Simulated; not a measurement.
# Geometry relaxation of Al16HO24 (part 1 of 2)

The run: geometry relaxation of Al16HO24 (defect cell, 41 atoms in the cell). Method and program: DFT PBE-D3(BJ), scalar-relativistic, plane waves, PAW, PAW set soft_1, spin-polarised.

The structure derives from an entry of the Crystallography Open Database. It belongs to a series of runs on one base structure; here: end point B relaxed.

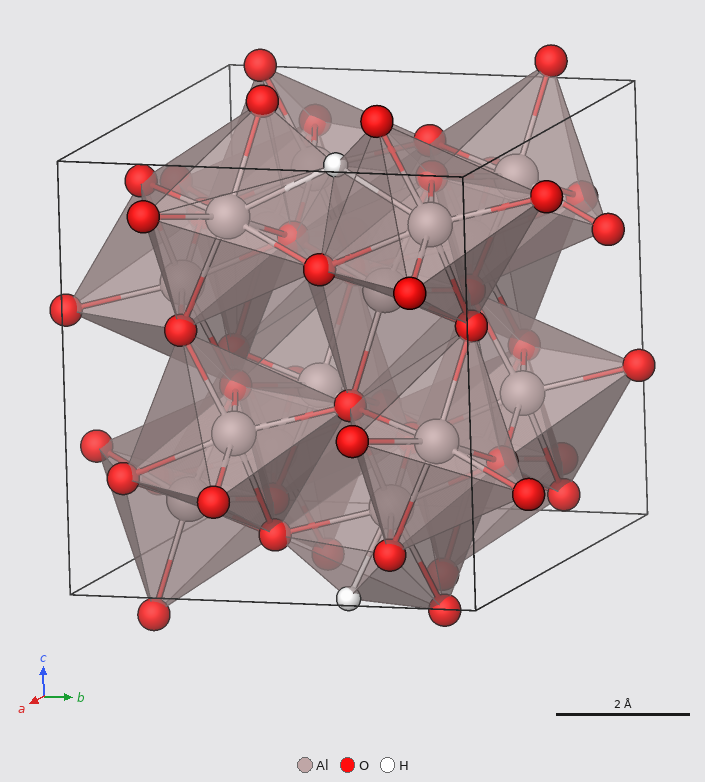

Fig. 1: The input geometry (polyhedral view of the cell of the calculation, seen slightly off an axis; polyhedra are completed across the faces of the cell).

### Key numbers

| quantity | value |
| --- | --- |
| outcome | converged |
| electrons treated | 193 |
| free energy | −22298.1566 eV |
| Fermi energy | 12.561 eV |
| net moment of the cell | 1.00 μB |
| integrated absolute moment | 1.05 μB |
| final volume | 316.63 Å³ |
| largest force (length of the vector) at the end | 0.005 eV/Å |
| hardware | 4 threads of Arm Neoverse V1, 24 GiB of memory available, shared host |
| wall time | 1.7 min (CPU time 6.8 min) |
| peak memory | 1.4 GiB |

### The input
```yaml
crystal:
  lattice:
    - [-4.649, -2.684101, 4.229]
    - [4.649, -2.684101, 4.229]
    - [0.0, 5.368203, 4.229]
  atoms:
    - { symbol: Al, position: [0.35230002, 0.35230002, 0.35229996] }
    - { symbol: Al, position: [0.14770001, 0.14770001, 0.14769998] }
    - { symbol: Al, position: [0.64770004, 0.64770004, 0.64769992] }
    - { symbol: Al, position: [0.85230005, 0.85230005, 0.85229989] }
    - { symbol: O, position: [0.59740003, 0.40260003, 0.74999993] }
    - { symbol: O, position: [0.75000004, 0.59740004, 0.40259992] }
    - { symbol: O, position: [0.40260004, 0.75000004, 0.59739993] }
    - { symbol: O, position: [0.40260003, 0.59740003, 0.24999994] }
    - { symbol: O, position: [0.25000002, 0.40260002, 0.59739995] }
    - { symbol: O, position: [0.59740003, 0.25000003, 0.40259995] }
    - { symbol: Al, position: [0.85230005, 0.85230005, 0.35229991] }
    - { symbol: Al, position: [0.64770003, 0.64770003, 0.14769993] }
    - { symbol: Al, position: [0.14770002, 0.14770002, 0.64769997] }
    - { symbol: Al, position: [0.35230003, 0.35230003, 0.85229994] }
    - { symbol: O, position: [0.09740003, 0.90260003, 0.74999993] }
    - { symbol: O, position: [0.25000001, 0.09740001, 0.40259997] }
    - { symbol: O, position: [0.90260004, 0.25000004, 0.59739993] }
    - { symbol: O, position: [0.90260003, 0.09740003, 0.24999994] }
    - { symbol: O, position: [0.75000005, 0.90260005, 0.5973999] }
    - { symbol: O, position: [0.09740003, 0.75000003, 0.40259995] }
    - { symbol: Al, position: [0.85230004, 0.35230004, 0.85229992] }
    - { symbol: Al, position: [0.64770003, 0.14770003, 0.64769994] }
    - { symbol: Al, position: [0.14770002, 0.64770002, 0.14769996] }
    - { symbol: Al, position: [0.35230003, 0.85230003, 0.35229993] }
    - { symbol: O, position: [0.09740002, 0.40260002, 0.24999997] }
    - { symbol: O, position: [0.25000003, 0.59740003, 0.90259994] }
    - { symbol: O, position: [0.90260004, 0.75000004, 0.09739992] }
    - { symbol: O, position: [0.90260005, 0.59740005, 0.74999991] }
    - { symbol: O, position: [0.75000003, 0.40260003, 0.09739994] }
    - { symbol: O, position: [0.09740002, 0.25000002, 0.90259996] }
    - { symbol: Al, position: [0.35230004, 0.85230004, 0.85229992] }
    - { symbol: Al, position: [0.14770003, 0.64770003, 0.64769994] }
    - { symbol: Al, position: [0.64770002, 0.14770002, 0.14769996] }
    - { symbol: Al, position: [0.85230003, 0.35230003, 0.35229993] }
    - { symbol: O, position: [0.59740004, 0.90260004, 0.24999992] }
    - { symbol: O, position: [0.75000003, 0.09740003, 0.90259994] }
    - { symbol: O, position: [0.40260002, 0.25000002, 0.09739997] }
    - { symbol: O, position: [0.40260002, 0.09740002, 0.74999996] }
    - { symbol: O, position: [0.25000003, 0.90260003, 0.09739994] }
    - { symbol: O, position: [0.59740004, 0.75000004, 0.90259991] }
    - { symbol: H, position: [0.80465434, 0.60279287, -0.02994096], spin: 1.0 }
magnetization:
  spin_polarized: true
basis:
  ecutwfc: 420.0
kpoints:
  mp_grid: { grid: [2, 2, 2] }
hamiltonian:
  xc: pbe
  dispersion: d3bj
  pseudopotentials: { kind: paw, paw: { folder: soft_1 } }
scf:
  occupations: { method: gaussian, width: 0.05 }
  lower_state_search: "off"
relax:
  f_tol: 0.03
  max_steps: 60
  adjacent_minimum: "off"
```

Launched with:
```bash
dft run input.yaml --threads 4 --pin off --max-ram 10240MiB --backend cpu --events-out ev --progress --plain --runs-dir out
```

### Output
```
Engine: dft, aarch64-unknown-linux-gnu
Pseudopotentials: kind: paw
Pseudopotential: Al, paw, valence charge 3, recommended cutoff 420 eV (normal), [file]
Pseudopotential: O, paw, valence charge 6, recommended cutoff 420 eV (normal), [file]
Pseudopotential: H, paw, valence charge 1, recommended cutoff 420 eV (normal), [file]
Functional definition: PBE
  parameter kappa = 0.804
  parameter beta = 0.06672455060314922
  exchange = pbe_x(kappa = kappa, mu = beta*pi^2/3)
  correlation = pbe_c(beta = beta)
Crystal: 41 atoms, lattice volume = 316.627 Å³
Basis set: ecut = 420 eV, 6207 PW (Γ), exchange–correlation on 96×96×96 points (8 copies of the dense FFT grid, shifted against one another)
Bands: 138, of which v1, the nominal top of the filled ones, is band 97 counted from 1 (96 counted from 0)
Symmetry: 1 space group operations
Space group: P1 (ITA 1), of the structure as read, at distance tolerance 6.8e-5 Å
Magnetic group: BNS 1.1 (UNI 1), of the structure as read, at distance tolerance 6.8e-5 Å
k-points: 8
Non-local potential: Al, projectors of the file, l = 0: 2, l = 1: 2, l = 2: 1
Non-local potential: O, projectors of the file, l = 0: 2, l = 1: 2, l = 2: 1
Non-local potential: H, projectors of the file, l = 0: 2, l = 1: 1
PAW form: soft (Blöchl's): semilocal exchange-correlation on the pseudo side does not see the compensation charge
PAW one-centre angular grid: Al, 110 points (default); XC on 64 Gauss nodes
PAW one-centre angular grid: O, 110 points (default); XC on 64 Gauss nodes
PAW one-centre angular grid: H, 110 points (default); XC on 64 Gauss nodes
Initial density: superposition of atomic densities (chi_scale 0.1, normalization cell, long waves kept (reshape's long-wave potential 0.05 eV rms))
Starting moments: Σ|m| = 1 μB on 1 of 41 sites
Initial wavefunctions: pseudopotential atomic-orbital guess
Functional: x = pbe(κ = 0.804, μ = 0.2195149727645171), c = pbe(β = 0.06672455060314922)
SCF iter   1: F=—  HF=-22312.614278 eV  |F-HF|=—  |Δ(HF+E_count)|=         —  Δρ=7.41e-2 (↑7.41e-2 ↓7.09e-2)  dr2=5.87e1  dr2_m=1.03e-1  M=1.000 μB ∫|m|=1.013 μB  β_m=1.00  ethr=3.10e-3  ⟨swp⟩=6.4  Hψ=9835  notcnv=0  defer=278
preconditioner: auto → Resta (q_TF=auto, 2.512 Å⁻¹)  ε∞=3.2  [insulator: Δε(μ)=2.024 eV  Ē_g=19.417 eV  σ=0.050 eV  W_gap=1.00  n_scr=80 (ndim 8)  ℏωp=29.0 eV  f_vac=0.000  D(μ)=0.00/eV (n_scr^D=0)  ε∞_Penn≈3.2]
spin=Collinear: Resta preconditioning applied to the charge; magnetization (m = ρ↑ − ρ↓) channel mixes plain (no charge-response kernel on spin).
SCF iter   2: F=—  HF=-22300.088263 eV  |F-HF|=—  |Δ(HF+E_count)|=    1.25e1  Δρ=3.54e-2 (↑3.54e-2 ↓3.40e-2)  dr2=1.48e1  dr2_m=2.15e-2  M=1.000 μB ∫|m|=1.036 μB  β_m=1.00  ethr=3.10e-3  ⟨swp⟩=2.5  Hψ=4125  notcnv=0  defer=573
SCF iter   3: F=—  HF=-22296.263743 eV  |F-HF|=—  |Δ(HF+E_count)|=    3.82e0  Δρ=1.71e-2 (↑1.71e-2 ↓1.67e-2)  dr2=1.63e0  dr2_m=4.95e-3  M=1.000 μB ∫|m|=1.047 μB  β_m=1.00  ethr=3.10e-3  ⟨swp⟩=3.2  Hψ=3285  notcnv=0  defer=573
SCF iter   4: F=—  HF=-22296.067236 eV  |F-HF|=—  |Δ(HF+E_count)|=   1.97e-1  Δρ=2.15e-3 (↑2.15e-3 ↓2.06e-3)  dr2=2.89e-2  dr2_m=4.70e-4  M=1.000 μB ∫|m|=1.048 μB  β_m=1.00  ethr=8.45e-4  ⟨swp⟩=2.7  Hψ=2874  notcnv=0  defer=570
SCF iter   5: F=—  HF=-22296.083054 eV  |F-HF|=—  |Δ(HF+E_count)|=   1.58e-2  Δρ=1.25e-3 (↑1.25e-3 ↓1.23e-3)  dr2=1.10e-2  dr2_m=1.04e-5  M=1.000 μB ∫|m|=1.049 μB  β_m=0.30  ethr=1.50e-5  ⟨swp⟩=2.1  Hψ=3053  notcnv=0  defer=570
Mixer restart at iter 5: flushing history
spin-set hold released at iteration 5 (site moments contracting): the magnetisation degrees of freedom join the quasi-Newton model from the next iteration; the mixer history was flushed
SCF iter   6: F=—  HF=-22296.085390 eV  |F-HF|=—  |Δ(HF+E_count)|=   2.34e-3  Δρ=9.14e-4 (↑9.05e-4 ↓9.14e-4)  dr2=5.80e-3  dr2_m=5.46e-6  M=1.000 μB ∫|m|=1.050 μB  β_m=0.65  ethr=5.72e-6  ⟨swp⟩=1.5  Hψ=1681  notcnv=0  defer=570
SCF iter   7: F=—  HF=-22296.090765 eV  |F-HF|=—  |Δ(HF+E_count)|=   5.38e-3  Δρ=1.36e-4 (↑1.36e-4 ↓1.28e-4)  dr2=1.84e-4  dr2_m=1.18e-5  M=1.000 μB ∫|m|=1.052 μB  β_m=0.82  ethr=3.01e-6  ⟨swp⟩=2.0  Hψ=3151  notcnv=0  defer=570
SCF iter   8: F=—  HF=-22296.090993 eV  |F-HF|=—  |Δ(HF+E_count)|=   2.29e-4  Δρ=4.64e-5 (↑4.34e-5 ↓4.64e-5)  dr2=1.93e-5  dr2_m=5.80e-8  M=1.000 μB ∫|m|=1.053 μB  β_m=0.77  ethr=9.56e-8  ⟨swp⟩=2.0  Hψ=3499  notcnv=0  defer=570
SCF iter   9: F=-22296.090996 eV  HF=-22296.090997 eV  |F-HF|=9.34e-7  |Δ(HF+E_count)|=   4.04e-6  Δρ=1.76e-5 (↑1.54e-5 ↓1.76e-5)  dr2=2.69e-6  dr2_m=2.69e-8  M=1.000 μB ∫|m|=1.053 μB  ethr=1.00e-8  ⟨swp⟩=3.7  Hψ=5484  notcnv=0
SCF 1 converged in 9 iterations: F = -22296.090996 eV  dr2 = 2.69e-6
  greatest PAW one-centre occupation: 0.873 electrons in one spin orbital (limit 2), on the O atom at site 28 (counted from 0), in its partial waves of l = 0
relax step   1: F+E_penalty+E_count = -22296.09099631 eV  Δ(F+E_penalty+E_count) = +0.000e0 eV  max|allowed force component| = 2.915e0 eV/Å  Δτ_max = 0.0000 Å  (9 SCF iters, dr2 threshold 2.25e-5 eV, accepted)
Initial density: handed on by an earlier stage of this run
Starting moments: Σ|m| = 1 μB on 1 of 41 sites; this step starts from the density that it was given
Initial wavefunctions: those handed on with the density
iter 1 solved again at ethr=4.29e-5 eV; its pass at ethr=3.10e-3 eV (dr2=8.28e-2 eV) is discarded
SCF iter   1: F=—  HF=-22296.667107 eV  |F-HF|=—  |Δ(HF+E_count)|=         —  Δρ=3.42e-3 (↑3.42e-3 ↓2.84e-3)  dr2=8.45e-2  dr2_m=5.12e-3  M=1.000 μB ∫|m|=1.055 μB  β_m=0.30  ethr=4.29e-5  ⟨swp⟩=1.6  Hψ=6472  notcnv=0  defer=578
preconditioner: auto → Resta (q_TF=auto, 2.512 Å⁻¹)  ε∞=3.5  [insulator: Δε(μ)=1.486 eV  Ē_g=18.493 eV  σ=0.050 eV  W_gap=1.00  n_scr=80 (ndim 8)  ℏωp=29.0 eV  f_vac=0.000  D(μ)=0.00/eV (n_scr^D=0)  ε∞_Penn≈3.5]
spin=Collinear: Resta preconditioning applied to the charge; magnetization (m = ρ↑ − ρ↓) channel mixes plain (no charge-response kernel on spin).
SCF iter   2: F=—  HF=-22296.654235 eV  |F-HF|=—  |Δ(HF+E_count)|=   1.29e-2  Δρ=2.35e-3 (↑2.35e-3 ↓1.99e-3)  dr2=3.87e-2  dr2_m=2.77e-3  M=1.000 μB ∫|m|=1.055 μB  β_m=0.62  ethr=4.29e-5  ⟨swp⟩=2.0  Hψ=1646  notcnv=0  defer=578
SCF iter   3: F=—  HF=-22296.646019 eV  |F-HF|=—  |Δ(HF+E_count)|=   8.22e-3  Δρ=3.23e-4 (↑2.98e-4 ↓3.23e-4)  dr2=4.90e-4  dr2_m=8.84e-5  M=1.000 μB ∫|m|=1.058 μB  β_m=0.68  ethr=2.01e-5  ⟨swp⟩=2.2  Hψ=3086  notcnv=0  defer=578
SCF iter   4: F=—  HF=-22296.646151 eV  |F-HF|=—  |Δ(HF+E_count)|=   1.31e-4  Δρ=1.36e-4 (↑9.62e-5 ↓1.36e-4)  dr2=7.84e-5  dr2_m=1.37e-5  M=1.000 μB ∫|m|=1.058 μB  β_m=0.72  ethr=2.54e-7  ⟨swp⟩=2.0  Hψ=3784  notcnv=0  defer=578
SCF iter   5: F=-22296.646171 eV  HF=-22296.646171 eV  |F-HF|=3.22e-7  |Δ(HF+E_count)|=   2.05e-5  Δρ=2.87e-5 (↑2.87e-5 ↓2.35e-5)  dr2=3.68e-6  dr2_m=6.92e-7  M=1.000 μB ∫|m|=1.059 μB  ethr=4.06e-8  ⟨swp⟩=3.5  Hψ=5260  notcnv=0
SCF 2 converged in 5 iterations: F = -22296.646171 eV  dr2 = 3.68e-6
relax step   2: F+E_penalty+E_count = -22296.64617075 eV  Δ(F+E_penalty+E_count) = -5.552e-1 eV  max|allowed force component| = 1.423e0 eV/Å  Δτ_max = 0.0715 Å  (5 SCF iters, dr2 threshold 1.00e-4 eV, accepted)
SCF iter   1: F=—  HF=-22297.027412 eV  |F-HF|=—  |Δ(HF+E_count)|=         —  Δρ=5.91e-3 (↑5.91e-3 ↓4.58e-3)  dr2=2.43e-1  dr2_m=1.53e-2  M=1.000 μB ∫|m|=1.061 μB  β_m=0.30  ethr=1.20e-3  ⟨swp⟩=4.1  Hψ=5462  notcnv=0  defer=487
preconditioner: auto → Resta (q_TF=auto, 2.512 Å⁻¹)  ε∞=3.5  [insulator: Δε(μ)=1.583 eV  Ē_g=18.464 eV  σ=0.050 eV  W_gap=1.00  n_scr=80 (ndim 8)  ℏωp=29.0 eV  f_vac=0.000  D(μ)=0.00/eV (n_scr^D=0)  ε∞_Penn≈3.5]
[...]
spin=Collinear: Resta preconditioning applied to the charge; magnetization (m = ρ↑ − ρ↓) channel mixes plain (no charge-response kernel on spin).
  greatest PAW one-centre occupation: 0.872 electrons in one spin orbital (limit 2), on the O atom at site 28 (counted from 0), in its partial waves of l = 0
relax step   3: F+E_penalty+E_count = -22296.98522992 eV  Δ(F+E_penalty+E_count) = -3.391e-1 eV  max|allowed force component| = 5.744e-1 eV/Å  Δτ_max = 0.1841 Å  (6 SCF iters, dr2 threshold 1.00e-4 eV, accepted)
preconditioner: auto → Resta (q_TF=auto, 2.512 Å⁻¹)  ε∞=3.5  [insulator: Δε(μ)=1.608 eV  Ē_g=18.457 eV  σ=0.050 eV  W_gap=1.00  n_scr=80 (ndim 8)  ℏωp=29.0 eV  f_vac=0.000  D(μ)=0.00/eV (n_scr^D=0)  ε∞_Penn≈3.5]
spin=Collinear: Resta preconditioning applied to the charge; magnetization (m = ρ↑ − ρ↓) channel mixes plain (no charge-response kernel on spin).
relax step   4: F+E_penalty+E_count = -22297.14997344 eV  Δ(F+E_penalty+E_count) = -1.647e-1 eV  max|allowed force component| = 7.536e-1 eV/Å  Δτ_max = 0.2000 Å  (6 SCF iters, dr2 threshold 5.38e-5 eV, accepted)
preconditioner: auto → Resta (q_TF=auto, 2.512 Å⁻¹)  ε∞=3.5  [insulator: Δε(μ)=1.738 eV  Ē_g=18.455 eV  σ=0.050 eV  W_gap=1.00  n_scr=80 (ndim 8)  ℏωp=29.0 eV  f_vac=0.000  D(μ)=0.00/eV (n_scr^D=0)  ε∞_Penn≈3.5]
spin=Collinear: Resta preconditioning applied to the charge; magnetization (m = ρ↑ − ρ↓) channel mixes plain (no charge-response kernel on spin).
  greatest PAW one-centre occupation: 0.871 electrons in one spin orbital (limit 2), on the O atom at site 27 (counted from 0), in its partial waves of l = 0
relax step   5: F+E_penalty+E_count = -22297.34411612 eV  Δ(F+E_penalty+E_count) = -1.941e-1 eV  max|allowed force component| = 7.810e-1 eV/Å  Δτ_max = 0.1949 Å  (6 SCF iters, dr2 threshold 9.26e-5 eV, accepted)
preconditioner: auto → Resta (q_TF=auto, 2.512 Å⁻¹)  ε∞=3.5  [insulator: Δε(μ)=1.911 eV  Ē_g=18.458 eV  σ=0.050 eV  W_gap=1.00  n_scr=80 (ndim 8)  ℏωp=29.0 eV  f_vac=0.000  D(μ)=0.00/eV (n_scr^D=0)  ε∞_Penn≈3.5]
spin=Collinear: Resta preconditioning applied to the charge; magnetization (m = ρ↑ − ρ↓) channel mixes plain (no charge-response kernel on spin).
  greatest PAW one-centre occupation: 0.869 electrons in one spin orbital (limit 2), on the O atom at site 27 (counted from 0), in its partial waves of l = 0
relax step   6: F+E_penalty+E_count = -22297.58120996 eV  Δ(F+E_penalty+E_count) = -2.371e-1 eV  max|allowed force component| = 8.151e-1 eV/Å  Δτ_max = 0.1955 Å  (6 SCF iters, dr2 threshold 1.00e-4 eV, accepted)
preconditioner: auto → Resta (q_TF=auto, 2.512 Å⁻¹)  ε∞=3.5  [insulator: Δε(μ)=2.082 eV  Ē_g=18.464 eV  σ=0.050 eV  W_gap=1.00  n_scr=80 (ndim 8)  ℏωp=29.0 eV  f_vac=0.000  D(μ)=0.00/eV (n_scr^D=0)  ε∞_Penn≈3.5]
spin=Collinear: Resta preconditioning applied to the charge; magnetization (m = ρ↑ − ρ↓) channel mixes plain (no charge-response kernel on spin).
  greatest PAW one-centre occupation: 0.867 electrons in one spin orbital (limit 2), on the O atom at site 27 (counted from 0), in its partial waves of l = 0
relax step   7: F+E_penalty+E_count = -22297.81880120 eV  Δ(F+E_penalty+E_count) = -2.376e-1 eV  max|allowed force component| = 8.188e-1 eV/Å  Δτ_max = 0.1956 Å  (6 SCF iters, dr2 threshold 1.00e-4 eV, accepted)
preconditioner: auto → Resta (q_TF=auto, 2.512 Å⁻¹)  ε∞=3.5  [insulator: Δε(μ)=2.218 eV  Ē_g=18.483 eV  σ=0.050 eV  W_gap=1.00  n_scr=80 (ndim 8)  ℏωp=29.0 eV  f_vac=0.000  D(μ)=0.00/eV (n_scr^D=0)  ε∞_Penn≈3.5]
spin=Collinear: Resta preconditioning applied to the charge; magnetization (m = ρ↑ − ρ↓) channel mixes plain (no charge-response kernel on spin).
  greatest PAW one-centre occupation: 0.866 electrons in one spin orbital (limit 2), on the O atom at site 27 (counted from 0), in its partial waves of l = 0
relax step   8: F+E_penalty+E_count = -22298.07370834 eV  Δ(F+E_penalty+E_count) = -2.549e-1 eV  max|allowed force component| = 4.784e-1 eV/Å  Δτ_max = 0.1951 Å  (6 SCF iters, dr2 threshold 1.00e-4 eV, accepted)
preconditioner: auto → Resta (q_TF=auto, 2.512 Å⁻¹)  ε∞=3.5  [insulator: Δε(μ)=2.287 eV  Ē_g=18.484 eV  σ=0.050 eV  W_gap=1.00  n_scr=80 (ndim 8)  ℏωp=29.0 eV  f_vac=0.000  D(μ)=0.00/eV (n_scr^D=0)  ε∞_Penn≈3.5]
spin=Collinear: Resta preconditioning applied to the charge; magnetization (m = ρ↑ − ρ↓) channel mixes plain (no charge-response kernel on spin).
  greatest PAW one-centre occupation: 0.864 electrons in one spin orbital (limit 2), on the O atom at site 27 (counted from 0), in its partial waves of l = 0
relax step   9: F+E_penalty+E_count = -22298.15424280 eV  Δ(F+E_penalty+E_count) = -8.053e-2 eV  max|allowed force component| = 8.179e-2 eV/Å  Δτ_max = 0.2000 Å  (6 SCF iters, dr2 threshold 7.81e-5 eV, accepted)
preconditioner: auto → Resta (q_TF=auto, 2.512 Å⁻¹)  ε∞=3.5  [insulator: Δε(μ)=2.118 eV  Ē_g=18.482 eV  σ=0.050 eV  W_gap=1.00  n_scr=80 (ndim 8)  ℏωp=29.0 eV  f_vac=0.000  D(μ)=0.00/eV (n_scr^D=0)  ε∞_Penn≈3.5]
spin=Collinear: Resta preconditioning applied to the charge; magnetization (m = ρ↑ − ρ↓) channel mixes plain (no charge-response kernel on spin).
  greatest PAW one-centre occupation: 0.864 electrons in one spin orbital (limit 2), on the O atom at site 26 (counted from 0), in its partial waves of l = 0
relax step  10: F+E_penalty+E_count = -22298.15657755 eV  Δ(F+E_penalty+E_count) = -2.335e-3 eV  max|allowed force component| = 4.472e-3 eV/Å  Δτ_max = 0.0389 Å  (7 SCF iters, accepted)
```

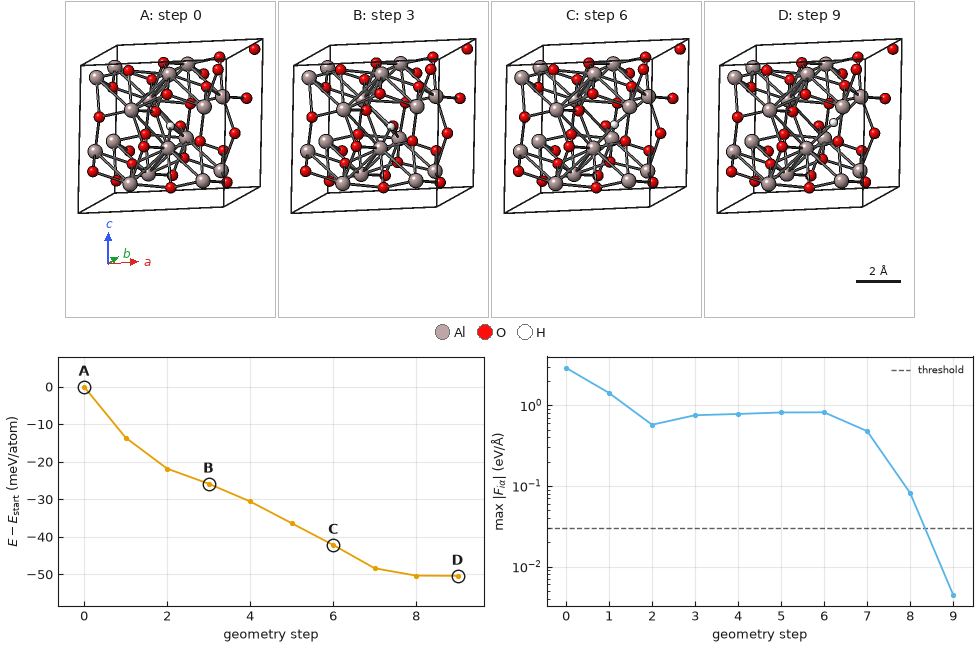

Fig. 2: Frames of the relaxation (ball-and-stick view of the cell of the calculation (origin shifted), seen slightly off an axis) above the curves, on which the letters mark them (the first geometry is step 0 here and step 1 in the log).
